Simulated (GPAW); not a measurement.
# SnP (I4mm): the P K absorption edge, part 2 of 3

What does one-electron theory with a core hole give for the P K edge of SnP (I4mm)?

GPAW 26.7.0; X-ray absorption from dipole matrix elements to empty bands, plane-wave PAW LDA.

So far. Step 2 (The field without a hole): The mesh shows no gap, so the system is treated as a metal and the core electron is put at the Fermi level (neutral cell). Step 3 (Spectrum without a core hole, P atom 2): Main maxima below 24 eV (height): 0.8 eV (1.20), 4.6 eV (2.07) and 13.3 eV (0.82). A K edge sees empty p states on the absorber.

### 5. Spectrum with XCH, P atom 2

The holes are 5.4 Å apart. In GPAW the data set carries the hole's charge, so charge=0 means a charged cell and charge=-1 a neutral one. The excited electron is kept in the cell, where it fills the lowest empty states and screens the hole. After the field has converged, empty bands are computed with the density fixed and the dipole matrix elements are summed.

Input file xas.py:

```python
import numpy as np
from ase import Atoms
from ase.parallel import parprint, paropen
from gpaw import GPAW, PW, FermiDirac, Mixer, MixerDif, setup_paths
from gpaw.test import gen
setup_paths.insert(0, '.')
gen('P', name='fch1s', xcname='LDA', corehole=(1, 0, 1), write_xml=True)
from gpaw.mpi import world
world.barrier()

atoms = Atoms('Sn4P4',
    cell=[[3.831, -3.831, 0],
     [-3.831, -3.831, 0],
     [0, 3.831, -5.963]],
    scaled_positions=[[0, 0, 0],
     [0.75, 0.25, 0.5],
     [0.5, 0.5, 0],
     [0.25, 0.75, 0.5],
     [0.786, 0.786, 0.572],
     [0.536, 0.036, 0.072],
     [0.286, 0.286, 0.572],
     [0.036, 0.536, 0.072]],
    pbc=True)
atoms.calc = calc = GPAW(legacy_gpaw=True, mode=PW(430, force_complex_dtype=True), xc='LDA', setups={4: 'fch1s'},
    kpts={'size': (5, 5, 5), 'gamma': True}, occupations=FermiDirac(0.1),
    charge=-1, mixer=Mixer(0.1, 5, 50), maxiter=150,
    convergence={'density': 0.0001, 'eigenstates': 1e-6}, txt='scf.txt')
energy = atoms.get_potential_energy() + calc.get_reference_energy()
ef = calc.get_fermi_level()
out = dict(energy=energy, fermi=ef, forces=atoms.get_forces().tolist())
parprint(f'all-electron energy {energy:.4f} eV, Fermi level {ef:.4f} eV')
ev = np.array([[calc.get_eigenvalues(k, s) for k in range(len(calc.get_ibz_k_points()))] for s in range(calc.get_number_of_spins())])
out['homo'], out['lumo'], out['counts'] = ev[ev < ef].max(), ev[ev > ef].min(), sorted(set((ev < ef).sum((0, 2)).tolist()))
out['filled'] = (ev[:, 0] < ef).sum(1).tolist()

from ase.units import Ha
from gpaw.xas import dipole_matrix_elements
nb = int(calc.get_number_of_electrons() / 2) + 107
top, nb = nb, nb + 8 + nb // 12
nscf = calc.fixed_density(kpts={'size': (6, 6, 6), 'gamma': True}, nbands=nb,
    convergence={'bands': top, 'eigenstates': 5e-3}, maxiter=60, txt='nscf.txt')
cell = atoms.cell.array
ops = [cell.T @ U.T @ np.linalg.inv(cell.T) for U in nscf.wfs.kd.symmetry.op_scc]
E = np.arange(-6, 34, 0.1)
fwhm = np.interp(E, [4, 25], [0.9, 3.5])
Y, X, zero, highest = 0, 0, 1e9, 1e9
for spin in range(nscf.get_number_of_spins()):
    wfs = nscf.wfs
    mine = wfs.bd.get_slice()  # this rank's bands
    A = dipole_matrix_elements(wfs.setups[4])
    eps = np.zeros((wfs.kd.nibzkpts, nb))
    d = np.zeros((3, A.shape[1], wfs.kd.nibzkpts, nb), complex)
    for kpt in wfs.kpt_u:
        if kpt.s == spin and 4 in kpt.P_ani:
            eps[kpt.k, mine] = kpt.eps_n * Ha
            d[:, :, kpt.k, mine] = (kpt.weight * wfs.nspins / 2) ** 0.5 * np.inner(A, kpt.P_ani[4])
    world.sum(eps)
    world.sum(d)
    T = np.einsum('amkn,bmkn->abkn', d, d.conj()).real
    T = sum(np.einsum('ai,ijkn,bj->abkn', R, T, R) for R in ops) / len(ops)
    empty = eps > ef
    zero, highest = min(zero, eps[empty].min()), min(highest, eps[:, top - 1].min())
    lines = [(eps, T, empty)] if spin == 0 else lines + [(eps, T, empty)]
for eps, T, empty in lines:
    f = np.einsum('aakn->akn', T).reshape(3, -1)
    x = eps.ravel() - zero
    w = np.interp(x, E, fwhm) / 2.35482
    g = np.exp(-0.5 * ((E[:, None] - x) / w) ** 2) / (w * (2 * np.pi) ** 0.5)
    Y = Y + (f * empty.ravel()) @ g.T
    X = X + (f * ~empty.ravel()) @ g.T
out.update(E=E.round(2).tolist(), xas=Y.tolist(), xes=X.tolist(), zero=zero, valid=highest - zero, nk=len(eps), nb=nb)
for i in range(0, len(E), 10):
    parprint(f'{E[i]:7.2f}', *(f'{v:10.3e}' for v in Y[:, i]))
import json
with paropen('out.json', 'w') as f:
    json.dump(out, f)
```

Command:

```sh
$ OMP_NUM_THREADS=1 mpirun -n 4 gpaw python xas.py
```

Numbers of over 12 decimals in the logs are rounded to 6 here.

What it wrote:

```text
Input parameters:
  charge: -1
  convergence: {density: 0.0001,
                eigenstates: 1e-06}
  kpts: {gamma: True,
         size: (5, 5, 5)}
  maxiter: 150
  mixer: {backend: pulay,
          beta: 0.1,
          method: separate,
          nmaxold: 5,
          weight: 50}
  mode: {ecut: 430.0,
         force_complex_dtype: True,
         name: pw}
  occupations: {fixmagmom: False,
                name: fermi-dirac,
                width: 0.1}
  setups: {4: fch1s}

Initialize ...

[... PAW data sets ...]

Reference energy: -706395.209324  # eV

Spin-paired calculation

[... convergence settings ...]
Symmetries present (total): 8
  [... symmetry matrices ...]

125 k-points: 5 x 5 x 5 Monkhorst-Pack grid
18 k-points in the irreducible part of the Brillouin zone
       k-points in crystal coordinates                weights
   0:     0.00000000    0.00000000    0.00000000          1/125
   1:     0.00000000    0.00000000    0.20000000          2/125
   2:     0.00000000    0.00000000    0.40000000          2/125
   3:     0.20000000    0.00000000    0.00000000          8/125
   4:     0.20000000    0.00000000    0.20000000          8/125
   5:     0.20000000    0.00000000    0.40000000          4/125
   6:     0.20000000    0.20000000   -0.20000000          4/125
   7:     0.20000000    0.20000000    0.00000000          8/125
   8:     0.20000000    0.20000000    0.40000000          8/125
   9:     0.40000000    0.00000000   -0.20000000          4/125
          ...
  17:     0.40000000    0.40000000    0.40000000          8/125

Wave functions: Plane wave expansion
  Cutoff energy: 430.000 eV
  Number of coefficients (min, max): 3513, 3557
  Pulay-stress correction: 0.000000 eV/Ang^3 (de/decut=0.000000)
  Using FFTW library
  Wavefunction extrapolation:
    Improved wavefunction reuse through dual PAW basis

Occupation numbers: Fermi-Dirac:
  width: 0.1000  # eV

Eigensolver
   Davidson(niter=2)

Densities:
  Coarse grid: 35*35*35 grid
  Fine grid: 70*70*70 grid
  Total Charge: 0.000000

Density mixing:
  Method: separate
  Backend: pulay
  Linear mixing parameter: 0.1
  old densities: 5
  Width of damping distribution: 1.1
  Damping of long wavelength oscillations: 50

[... Hamiltonian set-up ...]
Number of atoms: 8
Number of atomic orbitals: 52
Number of bands in calculation: 51
Number of valence electrons: 77
Bands to converge: occupied

... initialized

Initializing position-dependent things.

Density initialized from atomic densities
Creating initial wave functions:
  51 bands from LCAO basis set

              Sn
        P         P
            Sn

              P
        Sn        Sn
            P

Atomic positions and initial magnetic moments

Positions:
   0 Sn     0.000000    0.000000    0.000000    ( 0.0000,  0.0000,  0.0000)
   1 Sn     1.915500   -1.915500   -2.981500    ( 0.0000,  0.0000,  0.0000)
   2 Sn     0.000000   -3.831000    0.000000    ( 0.0000,  0.0000,  0.0000)
   3 Sn    -1.915500   -1.915500   -2.981500    ( 0.0000,  0.0000,  0.0000)
   4 P      0.000000   -3.831000   -3.410836    ( 0.0000,  0.0000,  0.0000)
   5 P      1.915500   -1.915500   -0.429336    ( 0.0000,  0.0000,  0.0000)
   6 P     -0.000000    0.000000   -3.410836    ( 0.0000,  0.0000,  0.0000)
   7 P     -1.915500   -1.915500   -0.429336    ( 0.0000,  0.0000,  0.0000)

Unit cell:
           periodic     x           y           z      points  spacing
  1. axis:    yes    3.831000   -3.831000    0.000000    35     0.1409
  2. axis:    yes   -3.831000   -3.831000    0.000000    35     0.1409
  3. axis:    yes    0.000000    3.831000   -5.963000    35     0.1704

  Lengths:   5.417852   5.417852   7.087590
  Angles:  112.470453 112.470453  90.000000

Effective grid spacing dv^(1/3) = 0.1598

iter:   1   -58.216157
iter:   2   -56.213004   -1.23  -1.20
iter:   3   -54.455029   -1.54  -1.28
iter:   4   -54.346983   -2.64  -1.48
iter:   5   -54.301106   -2.33  -1.59
iter:   6   -54.262310   -3.31  -2.04
iter:   7   -54.258955   -4.14  -2.35
iter:   8   -54.258177c  -4.02  -2.66
iter:   9   -54.255698c  -4.48  -2.69
iter:  10   -54.255621c  -5.46  -3.13
iter:  11   -54.255494c  -5.27  -3.18
iter:  12   -54.255502c  -6.10c -3.59
iter:  13   -54.255517c  -6.68c -3.70
iter:  14   -54.255525c  -7.06c -3.85
iter:  15   -54.255528c  -7.34c -3.99
iter:  16   -54.255527c  -7.48c -4.21c

Converged after 16 iterations.

Dipole moment: (-0.000000, -2.843715, 14.873247) |e|*Ang

Energy contributions relative to reference atoms: (reference = -706395.209324)

Kinetic:        +69.447066
Potential:      -67.504765
External:        +0.000000
XC:             -56.091400
Entropy (-ST):   -0.119929
Local:           -0.046463
SIC:             +0.000000
--------------------------
Free energy:    -54.315491
Extrapolated:   -54.255527

Showing only first 2 kpts
 Kpt  Band  Eigenvalues  Occupancy
  0    36      5.35513    2.00000
  0    37      5.35513    2.00000
  0    38      6.34638    1.99988
  0    39      6.70265    1.99572

  1    36      5.17317    2.00000
  1    37      5.17317    2.00000
  1    38      5.67870    2.00000
[...]
Fermi level: 7.31708

No gap
No difference between direct/indirect transitions

Forces in eV/Ang:
  0 Sn    0.00000    0.00000   -0.76602
  1 Sn   -0.00000    0.00000   -0.32636
  2 Sn    0.00000    0.00000   -0.29527
  3 Sn   -0.00000   -0.00000   -0.32636
  4 P     0.00000    0.00000    0.30880
  5 P     0.00000    0.00000    0.54730
  6 P     0.00000   -0.00000    0.31737
  7 P     0.00000    0.00000    0.54730
Scalar-relativistic atomic LDA calculation for P (Phosphorus, Z=15)
Core hole in 1s state (1s occupation: 1.0)
450 radial gridpoints.
|------------------------------------------------|
|------------------------------------------------|
[... the atom generator's iteration count ...]

Energy contributions:
-------------------------
Kinetic:     +261.768075
XC:           -17.966184
Potential:   -505.274962
-------------------------
Total:       -261.473071

state      eigenvalue         ekin         rmax
-----------------------------------------------
1s^1.0 :   -82.316117   109.824186        0.067
2s^2.0 :    -7.841975    17.549438        0.402
2p^6.0 :    -6.203561    17.373857        0.327
3s^2.0 :    -0.984498     2.880452        1.418
3p^3.0 :    -0.625684     2.280322        1.541
-----------------------------------------------
(units: Bohr and Hartree)

Generating PAW setup
Kinetic energy of the core from tauc = 249.749155
Cutoffs:
rc(s)=1.800
rc(p)=1.800
rc(d)=1.800
rc(vbar)=1.620
rc(comp)=1.800
rc(nct)=1.800

Kinetic energy of the core states: 249.166204
Charge: 1.0
Core electrons: 9.0
Valence electrons: 5.0
Pseudo-core charge: 0.082129
Shape function alpha=3.086
Pseudo-electron charge 5.474914
state    eigenvalue         norm
--------------------------------
3s(2) :    -0.984498     1.193424
*s    :     0.015502
3p(3) :    -0.625684     1.001979
*p    :     0.374316
*d    :     0.000000
--------------------------------

Diagonalizing with gridspacing h=0.050

state   all-electron     PAW
-------------------------------
3s:      -0.984498    -0.984928
3p:      -0.625684    -0.626173
*d:                   -0.152187
*f:                   -0.017358
-------------------------------
<dir> UserWarning: Initial realspace grid (27,27,35) inconsistent with symmetries.
  warnings.warn(
<dir> UserWarning: Using symmetrized grid: (35,35,35).

  warnings.warn('Using symmetrized grid: ({},{},{}).\n'.format(*N_c))
<dir> UserWarning: Initial realspace grid (27,27,35) inconsistent with symmetries.
  warnings.warn(
<dir> UserWarning: Initial realspace grid (27,27,35) inconsistent with symmetries.
  warnings.warn(
<dir> UserWarning: Using symmetrized grid: (35,35,35).

  warnings.warn('Using symmetrized grid: ({},{},{}).\n'.format(*N_c))
<dir> UserWarning: Using symmetrized grid: (35,35,35).

  warnings.warn('Using symmetrized grid: ({},{},{}).\n'.format(*N_c))
<dir> UserWarning: Initial realspace grid (27,27,35) inconsistent with symmetries.
  warnings.warn(
<dir> UserWarning: Using symmetrized grid: (35,35,35).

  warnings.warn('Using symmetrized grid: ({},{},{}).\n'.format(*N_c))
all-electron energy -706449.4649 eV, Fermi level 7.3171 eV
[...]
31.00  3.412e-06  3.412e-06  3.867e-06
  32.00  3.500e-06  3.500e-06  3.746e-06
  33.00  3.306e-06  3.306e-06  3.438e-06
```

Elapsed: 92 s, on 4 MPI ranks of Intel Xeon Platinum 8488C (Sapphire Rapids), shared host; peak memory 0.42 GiB.

The P K spectrum, P atom 2, excited-electron core hole (neutral cell) (energy from the lowest empty level; intensity scaled to a mean of 1 over the first 20 eV; polarised curves are means over the symmetry-equivalent atoms):

| E (eV) | isotropic | ε ⊥ c | ε ∥ c |
| --- | --- | --- | --- |
| -2.0 | 0.00 | 0.00 | 0.00 |
| -0.5 | 0.11 | 0.14 | 0.06 |
| 1.0 | 0.66 | 0.64 | 0.68 |
| 2.5 | 2.03 | 1.67 | 2.77 |
| 4.0 | 2.37 | 2.70 | 1.73 |
| 5.5 | 1.45 | 1.56 | 1.25 |
| 7.0 | 0.93 | 1.01 | 0.75 |
| 8.5 | 0.45 | 0.47 | 0.40 |
| 10.0 | 0.49 | 0.37 | 0.72 |
| 11.5 | 0.80 | 0.60 | 1.19 |
| 13.0 | 0.85 | 0.84 | 0.86 |
| 14.5 | 0.83 | 0.82 | 0.86 |
| 16.0 | 0.86 | 0.87 | 0.85 |
| 17.5 | 0.78 | 0.77 | 0.79 |
| 19.0 | 0.79 | 0.79 | 0.78 |
| 20.5 | 0.84 | 0.89 | 0.74 |
| 22.0 | 0.91 | 1.00 | 0.74 |
| 23.5 | 1.03 | 1.13 | 0.84 |
| 25.0 | 1.11 | 1.17 | 0.99 |
| 26.5 | 1.00 | 1.00 | 0.99 |
| 28.0 | 0.86 | 0.82 | 0.93 |
| 29.5 | 0.87 | 0.82 | 0.98 |

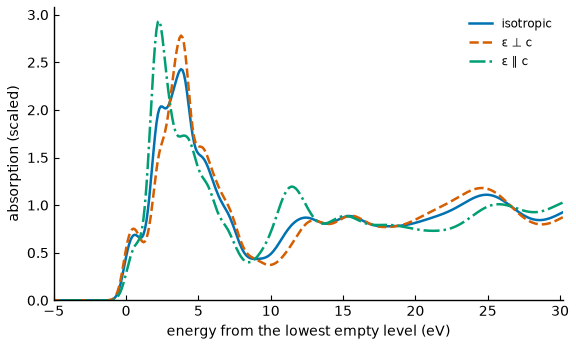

The P K edge, P atom 2, excited-electron core hole (neutral cell): main maxima at 3.8, 12.4 and 15.4 eV.

Main maxima below 24 eV (height): 3.8 eV (2.43), 12.4 eV (0.87) and 15.4 eV (0.89). 

The total-energy difference is 2146.45 eV. One term is added: -15.84 eV, since the hole is spin-paired here and a spin-polarised one costs that much less in the free atom (computed apart). The photon energy is then 2130.61 eV. The functional leaves an error in such absolute values: in the free atom LDA prices this hole 8.5 eV below PBE (computed apart), and PBE is itself good to a few eV.

### 6. Cell without a hole, the energy reference

The cell and mesh change for the next run, so it gets a reference energy of its own.

Input file scf.py:

```python
import numpy as np
from ase import Atoms
from ase.parallel import parprint, paropen
from gpaw import GPAW, PW, FermiDirac, Mixer, MixerDif, setup_paths
from gpaw.test import gen
setup_paths.insert(0, '.')
gen('P', name='nch1s', xcname='LDA', corehole=(1, 0, 0), write_xml=True)
from gpaw.mpi import world
world.barrier()

atoms = Atoms('SnP',
    cell=[[-3.831, 0, 0],
     [0, 3.831, 0],
     [1.9155, -1.9155, -2.9815]],
    scaled_positions=[[0, 0, 0],
     [0.572, 0.572, 0.144]],
    pbc=True)
atoms.calc = calc = GPAW(legacy_gpaw=True, mode=PW(430, force_complex_dtype=True), xc='LDA', setups={1: 'nch1s'},
    kpts={'size': (8, 8, 8), 'gamma': True}, occupations=FermiDirac(0.1),
    charge=0, mixer=Mixer(0.1, 5, 50), maxiter=150,
    convergence={'density': 0.0001, 'eigenstates': 1e-6}, txt='scf.txt')
energy = atoms.get_potential_energy() + calc.get_reference_energy()
ef = calc.get_fermi_level()
out = dict(energy=energy, fermi=ef, forces=atoms.get_forces().tolist())
parprint(f'all-electron energy {energy:.4f} eV, Fermi level {ef:.4f} eV')
ev = np.array([[calc.get_eigenvalues(k, s) for k in range(len(calc.get_ibz_k_points()))] for s in range(calc.get_number_of_spins())])
out['homo'], out['lumo'], out['counts'] = ev[ev < ef].max(), ev[ev > ef].min(), sorted(set((ev < ef).sum((0, 2)).tolist()))
out['filled'] = (ev[:, 0] < ef).sum(1).tolist()
import json
with paropen('out.json', 'w') as f:
    json.dump(out, f)
```

Command:

```sh
$ OMP_NUM_THREADS=1 mpirun -n 4 gpaw python scf.py
```

What it wrote:

```text
Input parameters:
  convergence: {density: 0.0001,
                eigenstates: 1e-06}
  kpts: {gamma: True,
         size: (8, 8, 8)}
  maxiter: 150
  mixer: {backend: pulay,
          beta: 0.1,
          method: separate,
          nmaxold: 5,
          weight: 50}
  mode: {ecut: 430.0,
         force_complex_dtype: True,
         name: pw}
  occupations: {fixmagmom: False,
                name: fermi-dirac,
[...]
3s(2) :    -0.515028     1.126397
*s    :     0.484972
3p(3) :    -0.205646     1.006802
*p    :     0.794354
*d    :     0.000000
--------------------------------

Diagonalizing with gridspacing h=0.050

state   all-electron     PAW
-------------------------------
3s:      -0.515028    -0.515337
3p:      -0.205646    -0.205904
*d:                    0.038554
*f:                    0.072541
-------------------------------
all-electron energy -177148.9456 eV, Fermi level 7.1538 eV
[key lines of the parts left out:]
Converged after 13 iterations.
Dipole moment: (-2.673457, 2.673457, 3.736568) |e|*Ang
Free energy:    -10.765004
Fermi level: 7.15384
```

The job ended after 5.4 s (4 MPI ranks; peak memory 0.18 GiB; 21 s of CPU time).

### 7. Spectrum with XCH, P atom 2

A smaller cell brings the holes closer; here they are 3.8 Å apart.

Changed against the first core-hole run: supercell atoms from 8 to 2; the field's mesh follows (5×5×5 to 8×8×8).

xas.py: that of step 5 with these lines changed.

```diff
@@ -10,17 +10,11 @@
 
-atoms = Atoms('Sn4P4',
-    cell=[[3.831, -3.831, 0],
-     [-3.831, -3.831, 0],
-     [0, 3.831, -5.963]],
+atoms = Atoms('SnP',
+    cell=[[-3.831, 0, 0],
+     [0, 3.831, 0],
+     [1.9155, -1.9155, -2.9815]],
     scaled_positions=[[0, 0, 0],
-     [0.75, 0.25, 0.5],
-     [0.5, 0.5, 0],
-     [0.25, 0.75, 0.5],
-     [0.786, 0.786, 0.572],
-     [0.536, 0.036, 0.072],
-     [0.286, 0.286, 0.572],
-     [0.036, 0.536, 0.072]],
+     [0.572, 0.572, 0.144]],
     pbc=True)
-atoms.calc = calc = GPAW(legacy_gpaw=True, mode=PW(430, force_complex_dtype=True), xc='LDA', setups={4: 'fch1s'},
-    kpts={'size': (5, 5, 5), 'gamma': True}, occupations=FermiDirac(0.1),
+atoms.calc = calc = GPAW(legacy_gpaw=True, mode=PW(430, force_complex_dtype=True), xc='LDA', setups={1: 'fch1s'},
+    kpts={'size': (8, 8, 8), 'gamma': True}, occupations=FermiDirac(0.1),
     charge=-1, mixer=Mixer(0.1, 5, 50), maxiter=150,
@@ -37,6 +31,7 @@
 from gpaw.xas import dipole_matrix_elements
-nb = int(calc.get_number_of_electrons() / 2) + 107
-top, nb = nb, nb + 8 + nb // 12
-nscf = calc.fixed_density(kpts={'size': (6, 6, 6), 'gamma': True}, nbands=nb,
-    convergence={'bands': top, 'eigenstates': 5e-3}, maxiter=60, txt='nscf.txt')
+nb = int(calc.get_number_of_electrons() / 2) + 29
+top = nb
+nscf = calc.fixed_density(kpts={'size': (10, 10, 10), 'gamma': True},
+    convergence={'eigenstates': 1.0}, txt='nscf.txt')
+nscf.diagonalize_full_hamiltonian(nbands=nb)
 cell = atoms.cell.array
@@ -49,3 +44,3 @@
     mine = wfs.bd.get_slice()  # this rank's bands
-    A = dipole_matrix_elements(wfs.setups[4])
+    A = dipole_matrix_elements(wfs.setups[1])
     eps = np.zeros((wfs.kd.nibzkpts, nb))
@@ -53,5 +48,5 @@
     for kpt in wfs.kpt_u:
-        if kpt.s == spin and 4 in kpt.P_ani:
+        if kpt.s == spin and 1 in kpt.P_ani:
             eps[kpt.k, mine] = kpt.eps_n * Ha
-            d[:, :, kpt.k, mine] = (kpt.weight * wfs.nspins / 2) ** 0.5 * np.inner(A, kpt.P_ani[4])
+            d[:, :, kpt.k, mine] = (kpt.weight * wfs.nspins / 2) ** 0.5 * np.inner(A, kpt.P_ani[1])
     world.sum(eps)
```

Command:

```sh
$ OMP_NUM_THREADS=1 mpirun -n 4 gpaw python xas.py
```

What it wrote:

```text
Input parameters:
  charge: -1
  convergence: {density: 0.0001,
                eigenstates: 1e-06}
  kpts: {gamma: True,
         size: (8, 8, 8)}
  maxiter: 150
  mixer: {backend: pulay,
          beta: 0.1,
          method: separate,
          nmaxold: 5,
          weight: 50}
  mode: {ecut: 430.0,
         force_complex_dtype: True,
         name: pw}
  occupations: {fixmagmom: False,
[...]
*p    :     0.374316
*d    :     0.000000
--------------------------------

Diagonalizing with gridspacing h=0.050

state   all-electron     PAW
-------------------------------
3s:      -0.984498    -0.984928
3p:      -0.625684    -0.626173
*d:                   -0.152187
*f:                   -0.017358
-------------------------------
all-electron energy -175002.6597 eV, Fermi level 7.7512 eV
[...]
32.00  3.052e-06  3.052e-06  3.100e-06
  33.00  2.395e-06  2.395e-06  2.426e-06
[key lines of the parts left out:]
Converged after 19 iterations.
Dipole moment: (-2.806708, 2.806708, 4.017423) |e|*Ang
Free energy:    -22.030184
Fermi level: 7.75120
```

Elapsed: 34 s, on 4 MPI ranks; peak memory 0.28 GiB.

These settings depart from the first run's and aren't meant as converged.

The scaled spectrum changes by 24 % r.m.s. The highest intensity below 16 eV goes from 3.8 eV (2.43) to 3.2 eV (3.12).

| E (eV) | first run | this run |
| --- | --- | --- |
| -2.0 | 0.00 | 0.00 |
| -0.5 | 0.11 | 0.04 |
| 1.0 | 0.66 | 1.14 |
| 2.5 | 2.03 | 2.26 |
| 4.0 | 2.37 | 2.34 |
| 5.5 | 1.45 | 0.88 |
| 7.0 | 0.93 | 0.57 |
| 8.5 | 0.45 | 0.40 |
| 10.0 | 0.49 | 0.56 |
| 11.5 | 0.80 | 0.80 |
| 13.0 | 0.85 | 0.88 |
| 14.5 | 0.83 | 0.91 |
| 16.0 | 0.86 | 0.81 |
| 17.5 | 0.78 | 0.77 |
| 19.0 | 0.79 | 0.78 |
| 20.5 | 0.84 | 0.83 |
| 22.0 | 0.91 | 0.96 |
| 23.5 | 1.03 | 1.09 |
| 25.0 | 1.11 | 1.04 |
| 26.5 | 1.00 | 0.89 |
| 28.0 | 0.86 | 0.84 |
| 29.5 | 0.87 | 0.91 |

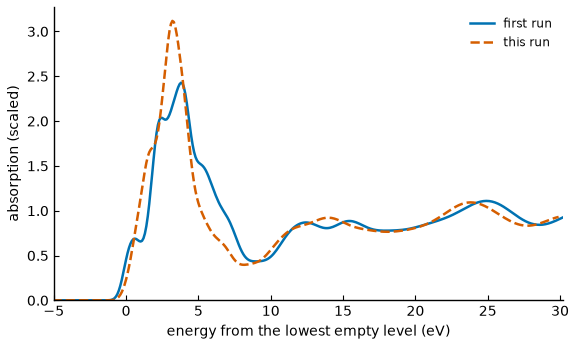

This run beside the first core-hole run.

[end of part 2 of 3]

[Banner, clock and machine lines of the logs are left out without a mark of their own.]

[Logs are printed without paths, hosts, clocks, repeated set-up lines and the standing remarks that a program may print on its own settings, such as how far it seeks lower states.]

[Hosts, paths, dates, database ids (printed as entryN), source tags and the programs' standing remarks are cut or masked in the printed files.]

[Lists of maxima count a maximum above −3 eV only where it reaches 4 % of the highest in the window and stands out from its surroundings by 2 % of it (1.5 % where it reaches 55 %); shoulders and weaker maxima are passed over, and of the rest the first, up to two pre-edge ones and the few strongest are named.]
